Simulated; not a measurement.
# How the atoms sit in Ca₃GeN

Ca₃GeN in the cubic space group Pm3̄m; a = 4.817 Å. The picture shows the structure after relaxing cell and atoms with PBE.

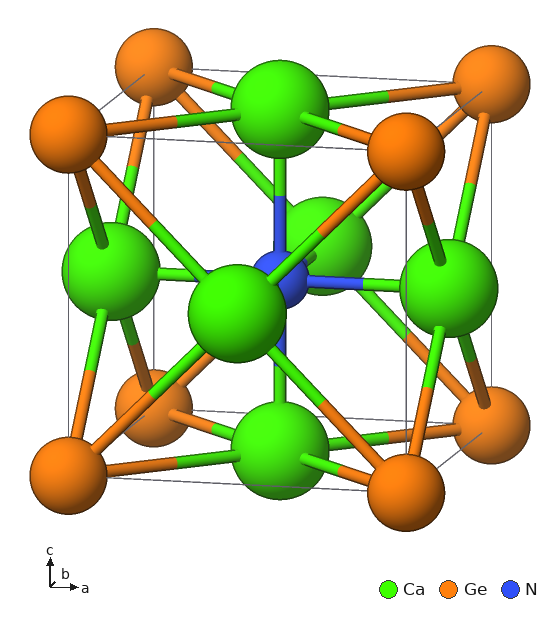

An atom on a face belongs half to this cell, one on an edge a quarter and one at a corner an eighth, since the neighbouring cells share it. That gives:

| element | place | drawn | share of each | atoms |
| --- | --- | --- | --- | --- |
| Ca | on a face | 6 | 1/2 | 3 |
| Ge | at a corner | 8 | 1/8 | 1 |
| N | inside | 1 | 1 | 1 |

So the cell holds 3 Ca, 1 Ge and 1 N, which is one formula unit of Ca₃GeN.

Its volume is 111.80 Å³ and the atoms in it weigh 206.87 u, so the density is 206.87 × 1.6605 / 111.80 = 3.07 g/cm³.

Whether Ca₃GeN takes this structure at room conditions isn't tested here.

Measured cost: 21 s on 1 thread of Intel Xeon 6975P-C (Granite Rapids), shared host (cell relaxation, PBE, Ca3GeN, 5 atoms, k-mesh 8×8×8, cutoff 420 eV).
